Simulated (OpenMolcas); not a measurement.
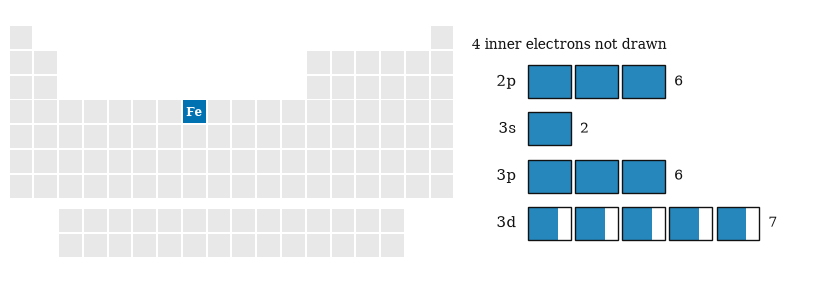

Left, the place of iron in the periodic table; right, the outer shells of the leading configuration of the lowest level: a box for each of the 2l + 1 orbitals, shaded by the share of the shell that is filled, with the electron count at the right.

## Multiconfigurational calculation: Fe⁺ (part 1 of 2)

- system: Fe⁺.
- method: state-averaged CASSCF, active space 7 electrons in the shell 3d, basis ANO-R1, X2C scalar Hamiltonian, spin-orbit coupling by RASSI with atomic mean-field integrals (OpenMolcas)

The input:
```
&GATEWAY
Coord
1

Fe 0.0 0.0 0.0
Basis=ANO-R1
Group=XYZ
NoMove
AngMom=0.0 0.0 0.0
AMFI
&SEWARD
&RASSCF
FileOrb=start.orb
Symmetry=1
Spin=4
nActEl=7 0 0
Inactive=3 6
Ras2=5 0
CIRoot=10 10 1
SDav=10
CIMx=300
Iter=120 100
PrWF=0.3
OrbListing=Nothing
MaxOrb=0
Atom
>>> COPY $Project.JobIph JOB001
&RASSCF
FileOrb=start.orb
Symmetry=1
Spin=2
nActEl=7 0 0
Inactive=3 6
Ras2=5 0
CIRoot=40 40 1
SDav=40
CIMx=300
Iter=120 100
PrWF=0.3
OrbListing=Nothing
MaxOrb=0
Atom
CIOnly
>>> COPY $Project.JobIph JOB002
&RASSI
NrOfJobIphs=2 10 35
1 2 3 4 5 6 7 8 9 10
1 2 3 4 5 6 7 8 9 10 11 12 13 14 15 16 17 18 19 20 21 22 23 24 25 26 27
28 29 30 31 32 33 34 35
IphNames
JOB001
JOB002
EJob
SpinOrbit
DIPRint=1.0
SOCoupling=1000.0
Subsets=2
MEES
Property=10
'ANGMOM' 1 'ANGMOM' 2 'ANGMOM' 3 'MLTPL  1' 1 'MLTPL  1' 2 'MLTPL  1' 3
'AMFI' 1 'AMFI' 2 'AMFI' 3 'MLTPL  2' 6
SOProperty=3
'ANGMOM' 1 'ANGMOM' 2 'ANGMOM' 3
```

The file start.orb holds starting orbitals from an earlier step. A driver script formed the levels outside the program, from RASSI's spin-orbit matrix and the active-space energies, averaged over the components of each term or state.

Hardware: 1 thread of Arm Neoverse V2, 24 GiB of memory available, shared host.

Launched with:
```bash
OMP_NUM_THREADS=1 MOLCAS_MEM=2252 MOLCAS_PROJECT=a pymolcas a.inp > a.log  # once for each step of the input, in one work folder
```

Log (extracts):
```
--- SEWARD ---
Basis set label: FE.ANO-R...5S4P2D1F.

      Electronic valence basis set:
      ------------------
      Associated Effective Charge  26.000000 au
      Associated Actual Charge     26.000000 au
      Nuclear Model: Finite nucleus - Gaussian distribution
        Gaussian exponent, Xi/bohr**(-2):  2.95784E+08

      Shell  nPrim  nBasis  Cartesian Spherical Contaminant
         s      20       5        X
         p      12       4        X
         d       9       2                 X
         f       5       1                 X
                  Relativistic X2C integrals
                  Atomic mean-field integrals
--- RASSCF ---
Wave function specifications:
      -----------------------------

      Number of closed shell electrons          18
      Number of electrons in active shells       7
      Max number of holes in RAS1 space          0
      Max nr of electrons in RAS3 space          0
      Number of inactive orbitals                9
      Number of active orbitals                  5
      Number of secondary orbitals              20
      Spin quantum number                      1.5
      State symmetry                             1
Orbital specifications:
      -----------------------

      Symmetry species                           1   2
                                                ag  au
      Frozen orbitals                            0   0
      Inactive orbitals                          3   6
      Active orbitals                            5   0
      RAS1 orbitals                              0   0
      RAS2 orbitals                              5   0
      RAS3 orbitals                              0   0
      Secondary orbitals                         7  13
      Deleted orbitals                           0   0
      Number of basis functions                 15  19
      Number of CSFs                            10
      Number of root(s) required                10
      Iter CI   SX   CI       RASSCF       Energy    max ROT     max BLB   max BLB  Level Ln srch  Step   QN
          iter iter root      energy       change     param      element    value   shift minimum  type update
 Nr of preliminary CI iterations:   1
      Total energies have been shifted. Add                -1000.00 au
        1   1    7    0  -270.97685032    0.00E+00   9.14E-02    7  14 1 -1.92E-01*  0.00   0.00    SX    NO
        2   1    6    0  -270.97403012    2.82E-03* -8.53E-02    4   7 2  2.15E-01*  0.00   0.00    SX    NO
        3   1    7    0  -270.97884880   -4.82E-03*  8.60E-02    6   9 2 -1.98E-01*  0.00   0.00    SX    NO
        4   1    6    0  -270.97473854    4.11E-03* -8.56E-02    5   8 2  2.07E-01*  0.00   0.00    SX    NO
        5   1    7    0  -270.97933853   -4.60E-03*  6.13E-02    5   8 2 -1.98E-01*  0.00   0.51    SX   YES
        6   1    6    0  -271.01899773   -3.97E-02* -1.80E-02    6   9 2  8.89E-02*  0.00   0.69    QN   YES
        7   1    6    0  -271.02942842   -1.04E-02* -1.61E-03    6   9 2  6.63E-03*  0.00   1.08    QN   YES
        8   1    5    0  -271.02949104   -6.26E-05*  6.32E-05    7  14 1 -2.64E-04*  0.00   0.96    QN   YES
        9   1    3    0  -271.02949114   -9.75E-08* -8.63E-07    3  10 1 -7.46E-06   0.00   1.00    QN   YES
       10   1    3    0  -271.02949114   -2.05E-11  -1.40E-07    3   9 1  9.28E-07   0.00   1.15    QN   YES
      Convergence after 10 iterations
       11   1    3    0  -271.02949114    9.09E-13  -1.40E-07    3  10 1  7.96E-08   0.00   1.15    QN   YES
      Natural orbitals and occupation numbers for root  1
      sym 1:   1.000000   1.920542   1.079458   1.920542   1.079458
      Natural orbitals and occupation numbers for root  2
      sym 1:   1.124429   1.875571   1.124429   1.000000   1.875571
      Natural orbitals and occupation numbers for root  3
      sym 1:   1.839203   1.000000   1.160797   1.160797   1.839203
::    RASSCF root number  1 Total energy:  -1271.05152290
::    RASSCF root number  2 Total energy:  -1271.05152290
::    RASSCF root number  3 Total energy:  -1271.05152290
::    RASSCF root number  4 Total energy:  -1271.05152290
::    RASSCF root number  5 Total energy:  -1271.05152290
::    RASSCF root number  6 Total energy:  -1271.05152290
::    RASSCF root number  7 Total energy:  -1271.05152290
::    RASSCF root number  8 Total energy:  -1270.97808370
::    RASSCF root number  9 Total energy:  -1270.97808370
::    RASSCF root number 10 Total energy:  -1270.97808370
--- RASSCF ---
Wave function specifications:
      -----------------------------

      Number of closed shell electrons          18
      Number of electrons in active shells       7
      Max number of holes in RAS1 space          0
      Max nr of electrons in RAS3 space          0
      Number of inactive orbitals                9
      Number of active orbitals                  5
      Number of secondary orbitals              20
      Spin quantum number                      0.5
      State symmetry                             1
Orbital specifications:
      -----------------------

      Symmetry species                           1   2
                                                ag  au
      Frozen orbitals                            0   0
      Inactive orbitals                          3   6
      Active orbitals                            5   0
      RAS1 orbitals                              0   0
      RAS2 orbitals                              5   0
      RAS3 orbitals                              0   0
      Secondary orbitals                         7  13
      Deleted orbitals                           0   0
      Number of basis functions                 15  19
      Number of CSFs                            40
      Number of root(s) required                40
      Iter CI   SX   CI       RASSCF       Energy    max ROT     max BLB   max BLB  Level Ln srch  Step   QN
          iter iter root      energy       change     param      element    value   shift minimum  type update
 Nr of preliminary CI iterations:   1
        1   1    0    0 -1270.92395385    0.00E+00   0.00E+00    5  12 1 -1.37E-02*  0.00   0.00    SX    NO
      Natural orbitals and occupation numbers for root  1
      sym 1:   1.305965   1.376989   1.319647   1.480649   1.516750
      Natural orbitals and occupation numbers for root  2
      sym 1:   1.546604   1.312780   1.455061   1.298751   1.386804
      Natural orbitals and occupation numbers for root  3
      sym 1:   1.305981   1.486892   1.301732   1.515445   1.389949
::    RASSCF root number  1 Total energy:  -1270.97819818
::    RASSCF root number  2 Total energy:  -1270.97819818
::    RASSCF root number  3 Total energy:  -1270.97819818
::    RASSCF root number  4 Total energy:  -1270.97819818
::    RASSCF root number  5 Total energy:  -1270.97819818
::    RASSCF root number  6 Total energy:  -1270.97819818
::    RASSCF root number  7 Total energy:  -1270.97819818
::    RASSCF root number  8 Total energy:  -1270.97819818
::    RASSCF root number  9 Total energy:  -1270.97819818
::    RASSCF root number 10 Total energy:  -1270.95371845
::    RASSCF root number 11 Total energy:  -1270.95371845
::    RASSCF root number 12 Total energy:  -1270.95371845
::    RASSCF root number 13 Total energy:  -1270.95371845
::    RASSCF root number 14 Total energy:  -1270.95371845
::    RASSCF root number 15 Total energy:  -1270.95371845
::    RASSCF root number 16 Total energy:  -1270.95371845
::    RASSCF root number 17 Total energy:  -1270.95371845
::    RASSCF root number 18 Total energy:  -1270.95371845
::    RASSCF root number 19 Total energy:  -1270.95371845
::    RASSCF root number 20 Total energy:  -1270.95371845
::    RASSCF root number 21 Total energy:  -1270.95371845
::    RASSCF root number 22 Total energy:  -1270.95371845
::    RASSCF root number 23 Total energy:  -1270.95371845
::    RASSCF root number 24 Total energy:  -1270.94534685
::    RASSCF root number 25 Total energy:  -1270.94534685
::    RASSCF root number 26 Total energy:  -1270.94534685
::    RASSCF root number 27 Total energy:  -1270.94534685
::    RASSCF root number 28 Total energy:  -1270.94534685
::    RASSCF root number 29 Total energy:  -1270.88027925
::    RASSCF root number 30 Total energy:  -1270.88027925
```

(Continued in part 2.) Outcome of the run: converged.

The OpenMolcas run behind this needed 6.8 s of wall time on one thread of Arm Neoverse V2. The machine was shared, so the time is rough.
